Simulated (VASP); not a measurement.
# A VASP study of FeAs (Westerveldite) (LDA + U): structure first, properties next, part 2 of 9

How well does LDA + U reproduce what experiment finds for FeAs (Westerveldite)? The cell is relaxed first, and properties follow on it. The start is a cell from a database of measured crystal structures.

VASP 6.6.1; LDA, DFT+U (Fe d 5 eV), spin-polarised from a ferromagnetic start; plane waves and PAW (Fe, As).

So far: Starting point; Relaxing cell and atoms (LDA + U).

The database entry behind the starting cell differs from later determinations by our own check (old inner coordinates), so it need not match the best structure at ambient conditions.

## 2. Relaxing cell and atoms (LDA + U) (continued)

Parts of OUTCAR (step 2):

```text
ion  position               nearest neighbor table
   1  0.990  0.750  0.190-   8 2.34   7 2.40   7 2.40   6 2.46   6 2.46   5 2.57   4 2.81   4 2.81
                             2 2.85   2 2.85
   2  0.010  0.250  0.810-   7 2.34   8 2.40   8 2.40   5 2.46   5 2.46   6 2.57   3 2.81   3 2.81
                             1 2.85   1 2.85
   3  0.510  0.250  0.690-   6 2.34   5 2.40   5 2.40   8 2.46   8 2.46   7 2.57   2 2.81   2 2.81
                             4 2.85   4 2.85
   4  0.490  0.750  0.310-   5 2.34   6 2.40   6 2.40   7 2.46   7 2.46   8 2.57   1 2.81   1 2.81
                             3 2.85   3 2.85
   5  0.800  0.750  0.580-   4 2.34   3 2.40   3 2.40   2 2.46   2 2.46   1 2.57   6 2.92   6 2.92

  LATTYP: Found a simple orthorhombic cell.
 ALAT       =     3.3730000000
 B/A-ratio  =     1.6125111177
 C/A-ratio  =     1.7871331159

 Subroutine GETGRP returns: Found  8 space group operations
 (whereof  2 operations were pure point group operations)

The static configuration has the point symmetry S_2 .
 The point group associated with its full space group is D_2h.

 Found     36 irreducible k-points:

   k-points           NKPTS =     36   k-points in BZ     NKDIM =     36   number of bands    NBANDS=     45

   dimension x,y,z NGX =    36 NGY =   24 NGZ =   40
   dimension x,y,z NGXF=    72 NGYF=   48 NGZF=   80

   ENCUT  =  400.0 eV  29.40 Ry    5.42 a.u.   8.87  5.50  9.83*2*pi/ulx,y,z

   NELECT =      52.0000    total number of electrons

 k-points in reciprocal lattice and weights: Automatic mesh
   0.00000000  0.00000000  0.00000000       0.009
   0.25000000  0.00000000  0.00000000       0.018
   0.50000000  0.00000000  0.00000000       0.009
   0.00000000  0.14285714  0.00000000       0.018
   0.25000000  0.14285714  0.00000000       0.036
   0.50000000  0.14285714  0.00000000       0.018
   0.00000000  0.28571429  0.00000000       0.018
   0.25000000  0.28571429  0.00000000       0.036
   0.50000000  0.28571429  0.00000000       0.018
[...]
0.25000000  0.42857143  0.50000000       0.036
   0.50000000  0.42857143  0.50000000       0.018

atom =   1  type =  1  l = 2

 onsite density matrix

spin component  1

  0.9302  0.0015  0.0000  0.0000  0.0000
  0.0015  0.9393  0.0000  0.0000 -0.0000
  0.0000  0.0000  0.9449  0.0102 -0.0061
  0.0000  0.0000  0.0102  0.9346  0.0075
  0.0000 -0.0000 -0.0061  0.0075  0.9503

spin component  2

  0.5560 -0.2705 -0.0000 -0.0000 -0.0000
 -0.2705  0.6208  0.0000 -0.0000  0.0000
 -0.0000  0.0000  0.1246 -0.0695 -0.0325
 -0.0000 -0.0000 -0.0695  0.1745 -0.0005
 -0.0000  0.0000 -0.0325 -0.0005  0.1272

 occupancies and eigenvectors

  o =  0.0639  v =  0.0000  0.0000  0.0000  0.0000  0.0000  0.0000  0.0000 -0.7746 -0.4884 -0.4018      0.0000  0.0000  0.0000  0.0000  0.0000  0.0000  0.0000  0.0000  0.0000  0.0000
  o =  0.1355  v =  0.0000  0.0000  0.0000  0.0000  0.0000  0.0000 -0.0000  0.2223  0.3845 -0.8960      0.0000  0.0000  0.0000  0.0000  0.0000  0.0000  0.0000  0.0000  0.0000  0.0000
  o =  0.2269  v =  0.0000  0.0000  0.0000  0.0000  0.0000  0.0000 -0.0000 -0.5921  0.7833  0.1893      0.0000  0.0000  0.0000  0.0000  0.0000  0.0000  0.0000  0.0000  0.0000  0.0000
  o =  0.3160  v =  0.0000  0.0000  0.0000  0.0000  0.0000 -0.7480 -0.6637 -0.0000 -0.0000 -0.0000      0.0000  0.0000  0.0000  0.0000  0.0000  0.0000  0.0000  0.0000  0.0000  0.0000
  o =  0.8608  v =  0.0000  0.0000  0.0000  0.0000  0.0000  0.6637 -0.7480 -0.0000 -0.0000 -0.0000      0.0000  0.0000  0.0000  0.0000  0.0000  0.0000  0.0000  0.0000  0.0000  0.0000
  o =  0.9247  v =  0.0000  0.0000  0.5053 -0.7875  0.3527  0.0000  0.0000  0.0000  0.0000  0.0000      0.0000  0.0000  0.0000  0.0000  0.0000  0.0000  0.0000  0.0000  0.0000  0.0000
  o =  0.9299  v = -0.9875  0.1576  0.0000  0.0000  0.0000  0.0000  0.0000  0.0000  0.0000  0.0000      0.0000  0.0000  0.0000  0.0000  0.0000  0.0000  0.0000  0.0000  0.0000  0.0000
  o =  0.9395  v = -0.1576 -0.9875 -0.0000 -0.0000 -0.0000  0.0000  0.0000  0.0000  0.0000  0.0000      0.0000  0.0000  0.0000  0.0000  0.0000  0.0000  0.0000  0.0000  0.0000  0.0000
  o =  0.9508  v =  0.0000  0.0000 -0.7261 -0.6089 -0.3193  0.0000  0.0000  0.0000  0.0000  0.0000      0.0000  0.0000  0.0000  0.0000  0.0000  0.0000  0.0000  0.0000  0.0000  0.0000
  o =  0.9543  v =  0.0000  0.0000  0.4663 -0.0948 -0.8795  0.0000  0.0000  0.0000  0.0000  0.0000      0.0000  0.0000  0.0000  0.0000  0.0000  0.0000  0.0000  0.0000  0.0000  0.0000

atom =   2  type =  1  l = 2

 onsite density matrix

spin component  1

spin component  2

  0.5560 -0.2705 -0.0000 -0.0000  0.0000
 -0.2705  0.6208  0.0000 -0.0000  0.0000
 -0.0000  0.0000  0.1246 -0.0695 -0.0325
 -0.0000 -0.0000 -0.0695  0.1745 -0.0005
  0.0000  0.0000 -0.0325 -0.0005  0.1272

 occupancies and eigenvectors

  o =  0.0639  v =  0.0000  0.0000  0.0000  0.0000  0.0000  0.0000 -0.0000  0.7746  0.4884  0.4018      0.0000  0.0000  0.0000  0.0000  0.0000  0.0000  0.0000  0.0000  0.0000  0.0000
  o =  0.1355  v =  0.0000  0.0000  0.0000  0.0000  0.0000  0.0000  0.0000 -0.2223 -0.3845  0.8960      0.0000  0.0000  0.0000  0.0000  0.0000  0.0000  0.0000  0.0000  0.0000  0.0000
  o =  0.2269  v =  0.0000  0.0000  0.0000  0.0000  0.0000  0.0000 -0.0000 -0.5921  0.7833  0.1893      0.0000  0.0000  0.0000  0.0000  0.0000  0.0000  0.0000  0.0000  0.0000  0.0000
  o =  0.3160  v =  0.0000  0.0000  0.0000  0.0000  0.0000 -0.7480 -0.6637 -0.0000 -0.0000  0.0000      0.0000  0.0000  0.0000  0.0000  0.0000  0.0000  0.0000  0.0000  0.0000  0.0000
  o =  0.8608  v =  0.0000  0.0000  0.0000  0.0000  0.0000  0.6637 -0.7480 -0.0000 -0.0000  0.0000      0.0000  0.0000  0.0000  0.0000  0.0000  0.0000  0.0000  0.0000  0.0000  0.0000
  o =  0.9247  v =  0.0000 -0.0000 -0.5053  0.7875 -0.3527  0.0000  0.0000  0.0000  0.0000  0.0000      0.0000  0.0000  0.0000  0.0000  0.0000  0.0000  0.0000  0.0000  0.0000  0.0000
  o =  0.9299  v = -0.9875  0.1576  0.0000  0.0000  0.0000  0.0000  0.0000  0.0000  0.0000  0.0000      0.0000  0.0000  0.0000  0.0000  0.0000  0.0000  0.0000  0.0000  0.0000  0.0000
  o =  0.9395  v = -0.1576 -0.9875 -0.0000 -0.0000 -0.0000  0.0000  0.0000  0.0000  0.0000  0.0000      0.0000  0.0000  0.0000  0.0000  0.0000  0.0000  0.0000  0.0000  0.0000  0.0000
  o =  0.9508  v =  0.0000  0.0000 -0.7261 -0.6089 -0.3193  0.0000  0.0000  0.0000  0.0000  0.0000      0.0000  0.0000  0.0000  0.0000  0.0000  0.0000  0.0000  0.0000  0.0000  0.0000
  o =  0.9543  v =  0.0000 -0.0000 -0.4663  0.0948  0.8795  0.0000  0.0000  0.0000  0.0000  0.0000      0.0000  0.0000  0.0000  0.0000  0.0000  0.0000  0.0000  0.0000  0.0000  0.0000

atom =   3  type =  1  l = 2

 onsite density matrix

[...]
-0.0000 -0.0000 -0.0102  0.9346 -0.0075
  0.0000  0.0000 -0.0061 -0.0075  0.9503

spin component  2

  0.5560  0.2705 -0.0000  0.0000 -0.0000
  0.2705  0.6208  0.0000  0.0000  0.0000
 -0.0000  0.0000  0.1246  0.0695 -0.0325
  0.0000  0.0000  0.0695  0.1745  0.0005
 -0.0000  0.0000 -0.0325  0.0005  0.1272

 occupancies and eigenvectors

  o =  0.0639  v =  0.0000  0.0000  0.0000  0.0000  0.0000  0.0000 -0.0000 -0.7746  0.4884 -0.4018      0.0000  0.0000  0.0000  0.0000  0.0000  0.0000  0.0000  0.0000  0.0000  0.0000
  o =  0.1355  v =  0.0000  0.0000  0.0000  0.0000  0.0000  0.0000 -0.0000 -0.2223  0.3845  0.8960      0.0000  0.0000  0.0000  0.0000  0.0000  0.0000  0.0000  0.0000  0.0000  0.0000
  o =  0.2269  v =  0.0000  0.0000  0.0000  0.0000  0.0000  0.0000  0.0000 -0.5921 -0.7833  0.1893      0.0000  0.0000  0.0000  0.0000  0.0000  0.0000  0.0000  0.0000  0.0000  0.0000
  o =  0.3160  v =  0.0000  0.0000  0.0000  0.0000  0.0000 -0.7480  0.6637 -0.0000  0.0000 -0.0000      0.0000  0.0000  0.0000  0.0000  0.0000  0.0000  0.0000  0.0000  0.0000  0.0000
  o =  0.8608  v =  0.0000  0.0000  0.0000  0.0000  0.0000 -0.6637 -0.7480  0.0000 -0.0000  0.0000      0.0000  0.0000  0.0000  0.0000  0.0000  0.0000  0.0000  0.0000  0.0000  0.0000
  o =  0.9247  v = -0.0000 -0.0000 -0.5053 -0.7875 -0.3527  0.0000  0.0000  0.0000  0.0000  0.0000      0.0000  0.0000  0.0000  0.0000  0.0000  0.0000  0.0000  0.0000  0.0000  0.0000
  o =  0.9299  v =  0.9875  0.1576 -0.0000 -0.0000 -0.0000  0.0000  0.0000  0.0000  0.0000  0.0000      0.0000  0.0000  0.0000  0.0000  0.0000  0.0000  0.0000  0.0000  0.0000  0.0000
  o =  0.9395  v =  0.1576 -0.9875 -0.0000 -0.0000  0.0000  0.0000  0.0000  0.0000  0.0000  0.0000      0.0000  0.0000  0.0000  0.0000  0.0000  0.0000  0.0000  0.0000  0.0000  0.0000
  o =  0.9508  v = -0.0000 -0.0000 -0.7261  0.6089 -0.3193  0.0000  0.0000  0.0000  0.0000  0.0000      0.0000  0.0000  0.0000  0.0000  0.0000  0.0000  0.0000  0.0000  0.0000  0.0000
  o =  0.9543  v =  0.0000  0.0000 -0.4663 -0.0948  0.8795  0.0000  0.0000  0.0000  0.0000  0.0000      0.0000  0.0000  0.0000  0.0000  0.0000  0.0000  0.0000  0.0000  0.0000  0.0000

 average (electrostatic) potential at core
       1 -43.9567       2 -43.9567       3 -43.9567       4 -43.9567       5 -51.5931
       6 -51.5931       7 -51.5931       8 -51.5931

 E-fermi :   6.5238

 spin component 1
 k-point     1 :       0.0000    0.0000    0.0000
  band No.  band energies     occupation
    ...
     26       2.7516      1.00000
     27       2.9412      1.00000
     28       3.6598      1.00000
     29       4.4043      1.00000
     30       5.3134      1.00000
     31       7.9091      0.00000
     32       7.9279      0.00000
     33       8.0806      0.00000
     34       8.3081      0.00000
     35       8.4043      0.00000
    ...

 k-point     2 :       0.2500    0.0000    0.0000
  band No.  band energies     occupation
    ...
     26       2.4459      1.00000
     27       2.9227      1.00000
     28       4.8866      1.00000
     29       4.9457      1.00000
     30       6.4515      0.97959
     31       6.6710      0.00002
     32       7.4859      0.00000
     33       7.9114      0.00000
     34       8.0320      0.00000
     35       8.3889      0.00000
    ...

 k-point     3 :       0.5000    0.0000    0.0000
  band No.  band energies     occupation
    ...
     26       2.4050      1.00000
     27       4.3901      1.00000
     28       4.3901      1.00000
     29       6.1706      1.00000
     30       6.1706      1.00000
     31       6.6071      0.00923
     32       6.6071      0.00923
     33       8.0104      0.00000
     34       8.0104      0.00000
     35       8.2250      0.00000
    ...

 k-point     4 :       0.0000    0.1429    0.0000
  band No.  band energies     occupation
    ...
     28       3.2905      1.00000
     29       4.5771      1.00000
     30       5.2957      1.00000
     31       6.1077      1.00000
     32       6.4973      0.77261
     33       7.3308      0.00000
     34       8.3532      0.00000
     35       8.3858      0.00000
     36       8.9510      0.00000
     37      10.5407      0.00000
    ...

 k-point     5 :       0.2500    0.1429    0.0000
  band No.  band energies     occupation
    ...
     27       3.0367      1.00000
     28       3.6159      1.00000
     29       5.5345      1.00000
     30       5.6838      1.00000
     31       6.3656      1.00000
     32       6.6264      0.00185
     33       7.0316      0.00000
     34       7.2458      0.00000
     35       8.4573      0.00000
     36       8.7763      0.00000
    ...

 k-point     6 :       0.5000    0.1429    0.0000
  band No.  band energies     occupation
    ...
     26       2.3799      1.00000
     27       4.3289      1.00000
     28       4.3289      1.00000
     29       4.7459      1.00000
     30       4.7459      1.00000
     31       6.9693      0.00000
     32       6.9693      0.00000
     33       7.5770      0.00000
     34       7.5770      0.00000
     35       8.1076      0.00000
    ...

  Total        0.0170566     -0.0113731     -0.0257600     -0.0000000      0.0000000      0.0000000
  in kB        0.2226035     -0.1484284     -0.3361898     -0.0000000      0.0000000      0.0000000
  external PRESSURE =      -0.0873383 kB  Pullay stress =       0.0000000 kB

  energy-cutoff  :      400.00
  volume of cell :      122.76
      direct lattice vectors                 reciprocal lattice vectors
     5.703990625  0.000000000  0.000000000     0.175315856 -0.000000000  0.000000000
     0.000000000  3.545181296  0.000000000    -0.000000000  0.282073022  0.000000000
     0.000000000  0.000000000  6.070927255     0.000000000  0.000000000  0.164719483

 POSITION                                       TOTAL-FORCE (eV/Angst)
 -----------------------------------------------------------------------------------
      5.64083      2.65889      1.17811         0.008912      0.000000      0.003648
      0.06316      0.88630      4.89281        -0.008912     -0.000000     -0.003648
      2.91515      0.88630      4.21358        -0.008912     -0.000000      0.003648
      2.78884      2.65889      1.85735         0.008912      0.000000     -0.003648
      4.60178      2.65889      3.53664        -0.001130     -0.000000      0.005653
      1.10221      0.88630      2.53429         0.001130      0.000000     -0.005653
      3.95421      0.88630      0.50117         0.001130      0.000000      0.005653
      1.74978      2.65889      5.56975        -0.001130     -0.000000     -0.005653
 -----------------------------------------------------------------------------------
    total drift:                                0.000000      0.000000      0.000000

  FREE ENERGIE OF THE ION-ELECTRON SYSTEM (eV)
  ---------------------------------------------------
  free  energy   TOTEN  =       -44.2450301368 eV

  energy  without entropy=      -44.2435171845  energy(sigma->0) =      -44.24427366

 reached required accuracy - stopping structural energy minimisation

 total charge
# of ion       s       p       d       tot
------------------------------------------
    1        0.384   0.453   6.276   7.114
    2        0.384   0.453   6.276   7.114
    3        0.384   0.453   6.276   7.114
    4        0.384   0.453   6.276   7.114
    5        1.256   1.517   0.056   2.829
    6        1.256   1.517   0.056   2.829
    7        1.256   1.517   0.056   2.829
    8        1.256   1.517   0.056   2.829
--------------------------------------------------
tot          6.562   7.882  25.327  39.771

 magnetization (x)
# of ion       s       p       d       tot
------------------------------------------
    1        0.024   0.015   3.092   3.131
    2        0.024   0.015   3.092   3.131
    3        0.024   0.015   3.092   3.131
    4        0.024   0.015   3.092   3.131
    5        0.026  -0.136   0.001  -0.109
    6        0.026  -0.136   0.001  -0.109
    7        0.026  -0.136   0.001  -0.109
    8        0.026  -0.136   0.001  -0.109
--------------------------------------------------
tot          0.202  -0.483  12.372  12.091

[... 6 further parts left out ...]
```

CONTCAR:

```
FeAs
   1.00000000000000
     5.7039906252186476    0.0000000000000000    0.0000000000000000
     0.0000000000000000    3.5451812959601412    0.0000000000000000
     0.0000000000000000    0.0000000000000000    6.0709272547374420
  Fe              As
     4     4
Direct
     0.9889275961660372    0.7500000000000000    0.1940583399189112
     0.0110724038339629    0.2500000000000000    0.8059416600810887
     0.5110724038339628    0.2500000000000000    0.6940583399189113
     0.4889275961660372    0.7500000000000000    0.3059416600810888
     0.8067650121221489    0.7500000000000000    0.5825529353407429
     0.1932349878778511    0.2500000000000000    0.4174470646592570
     0.6932349878778511    0.2500000000000000    0.0825529353407429
     0.3067650121221488    0.7500000000000000    0.9174470646592571
```

The magnetic state follows from one typed start and may not be the lowest. Experiment finds antiferromagnetic order in this phase (below 69.6 K, arxiv:1012.5311), so this ferromagnetic run describes another state. The k-mesh is coarse for a metal. A U on the itinerant d states of such a compound is hard to justify; it moves the bands at the Fermi level and favours large moments. After so large a change of volume the plane waves of the start cell no longer fit, so the final stress carries a basis-set error. The run keeps the 8 symmetry operations of its start, so it cannot find a distortion of lower symmetry.

The steps of the relaxation:

```tsv
step	energy less that of the first step (eV)	largest force (eV/Å)	pressure (GPa)	volume (Å³)
1	0.0000	0.8172	9.87	110.59
2	-0.4635	0.0763	-1.63	124.76
3	-0.4737	0.0895	-0.47	123.00
4	-0.4739	0.0920	-0.29	122.73
5	-0.4870	0.0521	-0.09	122.53
6	-0.4921	0.0788	0.29	122.28
7	-0.4921	0.0728	0.27	122.31
8	-0.4944	0.0454	-0.14	122.80
9	-0.4946	0.0470	-0.22	122.97
10	-0.4946	0.0481	-0.27	123.05
11	-0.4958	0.0337	0.03	122.73
12	-0.4959	0.0314	0.05	122.66
13	-0.4958	0.0281	0.16	122.53
14	-0.4959	0.0308	0.09	122.63
15	-0.4961	0.0096	-0.01	122.76
```

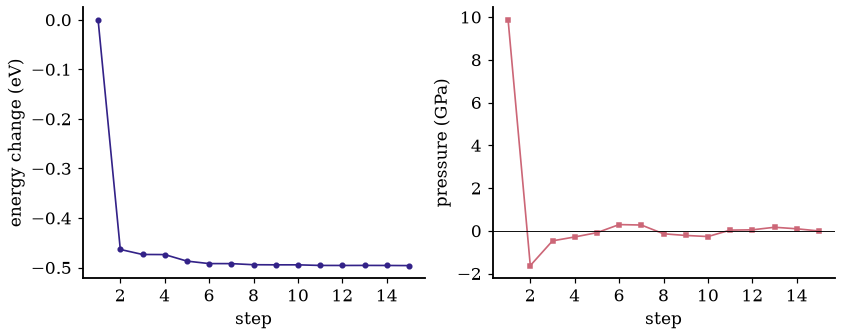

Energy and pressure along the relaxation.

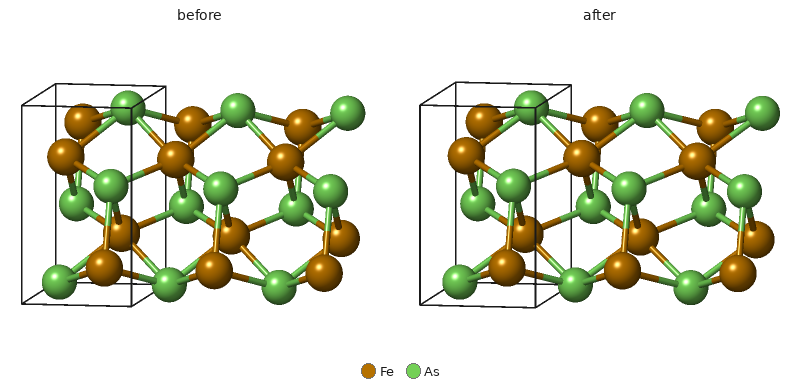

The structure before and after the relaxation, drawn at the same scale.

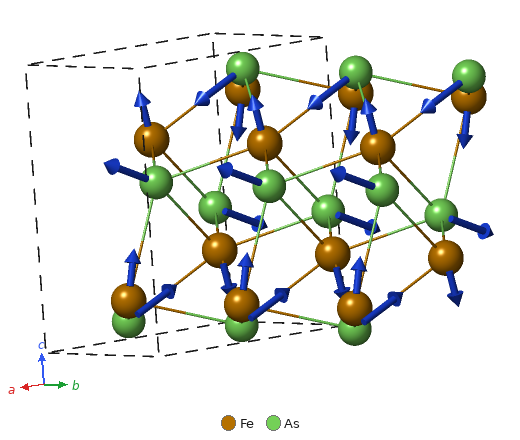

Displacements in the relaxation, exaggerated, measured against the changing cell; the longest in the cell stands for 0.04 Å. 1×3×1 cells are drawn.

```tsv
conventional cell, symmetrised	before	after	change
a (Å)	5.439	5.704	+4.9 %
b (Å)	3.373	3.545	+5.1 %
c (Å)	6.028	6.071	+0.7 %
volume (Å³/atom)	13.82	15.35	+11.0 %
```

The atoms that moved most (Å, as changes of fractional coordinates times the final cell):

```tsv
atom	dx	dy	dz	length
As8	0.039	0.000	-0.015	0.042
As6	-0.039	0.000	-0.015	0.042
As5	0.039	0.000	0.015	0.042
As7	-0.039	0.000	0.015	0.042
Fe2	0.006	0.000	-0.025	0.025
Fe3	0.006	0.000	0.025	0.025
Fe1	-0.006	0.000	0.025	0.025
Fe4	-0.006	0.000	-0.025	0.025
```

The relaxed structure:

```
Fe As
1.0
     5.70399    0.00000    0.00000
     0.00000    3.54518    0.00000
     0.00000    0.00000    6.07093
Fe As
4 4
Direct
  0.98893 0.75000 0.19406
  0.01107 0.25000 0.80594
  0.51107 0.25000 0.69406
  0.48893 0.75000 0.30594
  0.80677 0.75000 0.58255
  0.19323 0.25000 0.41745
  0.69323 0.25000 0.08255
  0.30677 0.75000 0.91745
```

This step gave:

- electrons: 52
- bands: 45
- irreducible k points: 36
- symmetry operations: 8
- free energy (TOTEN): -44.25 eV
- energy at zero smearing: -44.24 eV
- Fermi energy: 6.524 eV
- pressure: -0.008734 GPa
- moment of the cell, from the last line of the log: 11.80 μB
- metallic: yes
- SCF cycles over all ionic steps: 133

Spin moment in the PAW sphere by atom:

```tsv
atom	spin moment in the PAW sphere (μB)
Fe1	3.13
Fe2	3.13
Fe3	3.13
Fe4	3.13
As5	-0.11
As6	-0.11
As7	-0.11
As8	-0.11
```

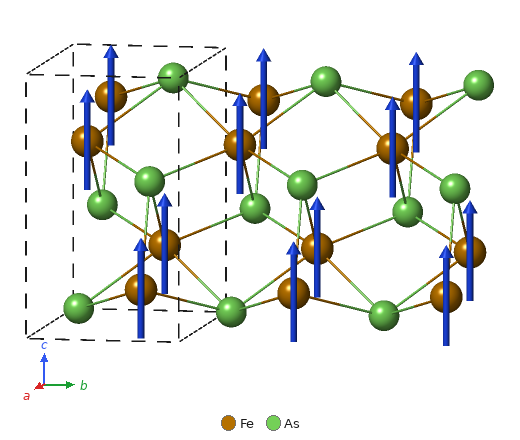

Spin moment in the PAW sphere as arrows, the longest 3.13 μB. Up and down stand for the sign. Arrows give size and sign along the axis of quantisation, drawn up and down the page. 1×3×1 cells are drawn.

It ends with a largest force of 0.010 eV/Å and a pressure of -0.01 GPa. The volume lies +11.0 % from that of the database's start.

Measured cost of this study's runs, whether or not they are used above (VASP, LDA+U, spin-polarised, FeAs, 8 atoms, cutoff 400 eV), all on 4 MPI ranks of Intel Xeon 6975P-C (Granite Rapids), shared host:

| run | k-mesh | wall time |
| --- | --- | --- |
| cell relaxation | 4×7×4 | 3.5 min |
| cell relaxation | 4×6×4 | 95 s |
| SCF | 4×6×4 | 44 s |
| SCF and bands | 4×6×4 | 1.7 min |
| SCF and DOS | 6×9×6 | 1.8 min |
| finite displacements | 5×9×5 | 31 min |
| SCF and field gradients | 4×6×4 | 48 s |

(Part 2 of 9 ends here.)

[Lines on the potential files, build, host, timing and source positions are cut from VASP's logs without a mark.]

[Logs are printed without paths, hosts, clocks, repeated set-up lines and the standing remarks that a program may print on its own settings, such as how far it seeks lower states.]

[Hosts, paths, dates, database ids (printed as entryN), source tags and the programs' standing remarks are cut or masked in the printed files.]

[A measured line is paired with the nearest computed mode of its activity, which favours agreement.]

[In band tables of VASP the shares of atoms and orbitals are scaled to a sum of 1 inside the atoms' spheres.]
